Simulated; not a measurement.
## Predicting a coupling of MnRh from a short series in isotropic strain

How does one exchange coupling of MnRh follow strain? One row of the series is withheld as a test of the fit.

Program: an electronic-structure code. Level of theory: PBEsol; plane-wave spin-polarised DFT, collinear, PAW, exchange couplings from one run's states; PAW set soft_1. Results are calculated unless marked as measured.

In doubt: couplings from runs with rigid moments are approximate, which bears on exchange couplings and what follows from them.

## 1. Starting point

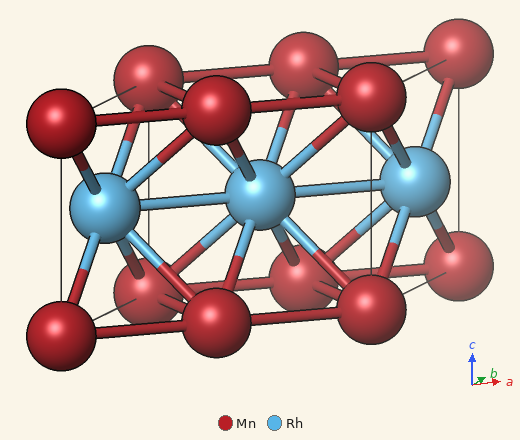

Start, viewed slightly off an axis; manganese red, rhodium blue. Some periodic images of atoms are drawn too.

## 2. The reference run

Contents of input.yaml:

```yaml
crystal:
  lattice:
    - [5.5578593002, 0.0, 0.0]
    - [2.7789296501, 2.7789296501, 0.0]
    - [0.0, 0.0, 3.56]
  atoms:
    - { symbol: Mn, position: [0.0, 0.0, 0.0], spin: 3.1 }
    - { symbol: Mn, position: [0.5, 0.0, 0.0], spin: -3.1 }
    - { symbol: Rh, position: [0.0, 0.5, 0.5] }
    - { symbol: Rh, position: [0.5, 0.5, 0.5] }
magnetization:
  spin_polarized: true
kpoints:
  mp_grid: { grid: [7, 14, 12] }
  band_path:
    path:
      - [0.0, 0.0, 0.0]
      - [0.5, 0.5, 0.0]
      - [1.0, 0.5, 0.0]
      - [0.0, 0.0, 0.0]
      - [0.0, 0.0, 0.5]
      - [0.5, 0.5, 0.5]
      - [1.0, 0.5, 0.5]
    npoints: 11
hamiltonian:
  xc: pbesol
  pseudopotentials: { kind: paw, paw: { folder: soft_1 }, xc_functional: pbe }
scf:
  occupations: { method: fermi_dirac, width: 0.1 }
  lower_state_search: "off"
output:
  write_bands: true
  eigenstates:
    nscf_kmesh: { grid: [7, 14, 12] }
    top_band: c64
    exchange_couplings: { magnetic: [{ species: Mn }], moments: rigid }
checkpoint:
  read: ground.run
```

Launch:

```bash
$ dft run input.yaml --threads 4 --pin off --max-ram 8192MiB --backend cpu --events-out ev --progress --plain --runs-dir out
```

Numbers of over 12 decimals in the logs are rounded to 6 here.

What it wrote:

```text
[...]
k-point 0 ↑: bands = [... 28 lower, 18.9732, 19.2665, 19.2665, 19.5857, 20.4437, 20.5612, 20.7387, 20.7740, ... 7 higher]
  k-point 1 ↑: bands = [... 28 lower, 18.9449, 18.9677, 18.9677, 19.5863, 20.4323, 20.4617, 20.4617, 20.5126, ... 7 higher]
  k-point 2 ↑: bands = [... 28 lower, 18.3667, 18.3667, 18.8618, 19.5878, 20.1138, 20.1138, 20.3683, 20.4024, ... 7 higher]
  k-point 139 ↓: bands = [... 28 lower, 17.3247, 17.3860, 17.5033, 17.6591, 17.8878, 19.7021, 19.9520, 20.0888, ... 7 higher]
[key lines of the parts left out:]
SCF converged after 2 iterations
Magnetization: -0.0000 μB (32.0000 up, 32.0000 down)
Free energy (F): -20415.820564 eV
Fermi energy:    18.655471 eV
```

Wall time 31 s (4 threads of Intel Xeon Platinum 8488C (Sapphire Rapids), shared host); peak memory 1.1 GiB; 2 min of CPU time.

The state is antiferromagnetic, the couplings are taken by the formula for rigid moments, and E = −Σ J_ij e_i·e_j over ordered pairs of unit vectors. The series follows the Mn–Mn pairs at 2.78 Å that are the strongest in this run. The other runs scale the cell and the atoms with it by 1 + ε, without relaxing, and converge the same order anew.

## 3. The series

| strain ε (%) | J (meV) | mean-field temperature (K) | largest moment (μB) | cheapest rotation on the mesh | gap |
| --- | --- | --- | --- | --- | --- |
| -4 | -27.06 | 1473 | 2.68 | not negative | none |
| -2 | -26.19 | 1366 | 2.92 | not negative | none |
| -1 | ? | ? | ? | ? | ? |
| 0 | -24.59 | 1217 | 3.15 | not negative | none |
| +1 | -23.5 | 1129 | 3.26 | not negative | none |
| +2 | -22.31 | 1037 | 3.36 | not negative | none |
| +4 | -19.87 | 864 | 3.56 | not negative | none |

The cheapest rotation is the lowest energy of a small turn of the moments; a negative one marks a state that is not the lowest by its couplings. Wanted: J at strain ε = -1 %.

## 4. The fit

J is a net of several terms, and no law is assured; as a first guess try a power of the distance, |J| ∝ d^(−n), a straight line of ln|J| against ln(1 + ε): ln|J| = a + b ln(1 + ε), with n = −b.

| x = ln(1 + ε) | y = ln\|J\| | x − x̄ | y − ȳ | fit |
| --- | --- | --- | --- | --- |
| -0.04082 | 3.298 | -0.0421 | 0.129 | 3.331 |
| -0.02020 | 3.265 | -0.0215 | 0.0959 | 3.252 |
| 0 | 3.202 | -0.00132 | 0.0328 | 3.175 |
| 0.009950 | 3.157 | 0.00863 | -0.0125 | 3.137 |
| 0.01980 | 3.105 | 0.0185 | -0.0645 | 3.099 |
| 0.03922 | 2.989 | 0.0379 | -0.180 | 3.025 |

With x̄ = 0.001325 and ȳ = 3.170, least squares gives b = Σ(x − x̄)(y − ȳ)/Σ(x − x̄)² = -3.825 and a = ȳ − b x̄ = 3.175. At x = -0.01005 the line gives y = 3.213, so J = -24.9 meV.

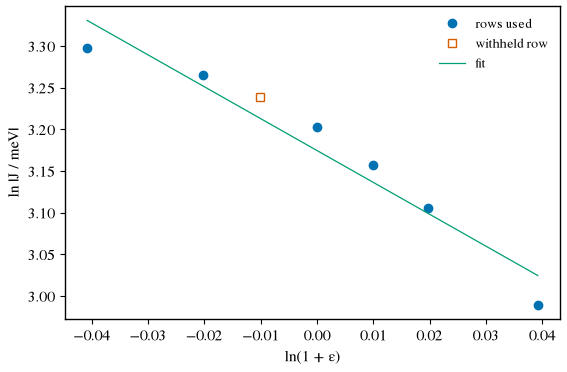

The straight-line fit, with the withheld run beside it.

## 5. What came out

```
J predicted by the fit                     : -24.9 meV
J of the withheld run                      : -25.5 meV
mean-field temperature of the withheld run : 1298 K
largest moment of the withheld run         : 3.04 μB
its cheapest rotation and gap              : not negative, none
```

The fit predicts -24.9 meV, and the withheld run gave -25.5 meV: a miss of 2.5 %. The line holds the rows used within 4 % of J. The mean exponent is n = 3.8; between neighbouring rows it runs from 1.6 to 6.0. In 1 of the 7 runs the program gave no Tyablikov temperature (mean unsettled). At constrained moments the reference run gives -26.8 meV for these pairs.

To bear in mind: Computed site moments are counted inside spheres whose size follows the cell. Couplings at rigid moments can miss size and sign. Atoms were strained with the cell and not relaxed. Temperatures are mean-field values for classical spins, which lie above the model's own transition. Against total energies, these couplings put the other orders at 144 meV («antiferro q=(0,1/2,1/2) +−», self-consistent 195), 227 meV («antiferro q=(0,1/2,0) +−», self-consistent 223), 295 meV («antiferro q=(0,0,1/2) +−», self-consistent 327) and 275 meV («ferro +», self-consistent 361) a magnetic atom above «antiferro q=(1/2,1/2,0) +−» (free energies at a smearing of 0.1 eV; pairs out to 11.0 Å, the last 1 Å of which moves the sums by up to 0.83 meV; q in fractions of the reciprocal vectors of the smallest cell). The cell is a database entry; whether it is the phase that this substance takes at low temperature was not checked, so the results belong to this structure alone. The program's own search for lower states was off in the run that this rests on.

[Logs and program files are shortened in this print: banners, set-up blocks, solver, clock and traceback lines can be left out without a mark of their own.]

[Logs are printed without paths, hosts, clocks, repeated set-up lines and the standing remarks that a program may print on its own settings, such as how far it seeks lower states.]

[Hosts, paths, dates, database ids (printed as entryN), source tags and the programs' standing remarks are cut or masked in the printed files.]

[Where a cell is said to come from a database of computed structures, the database is the Materials Project.]
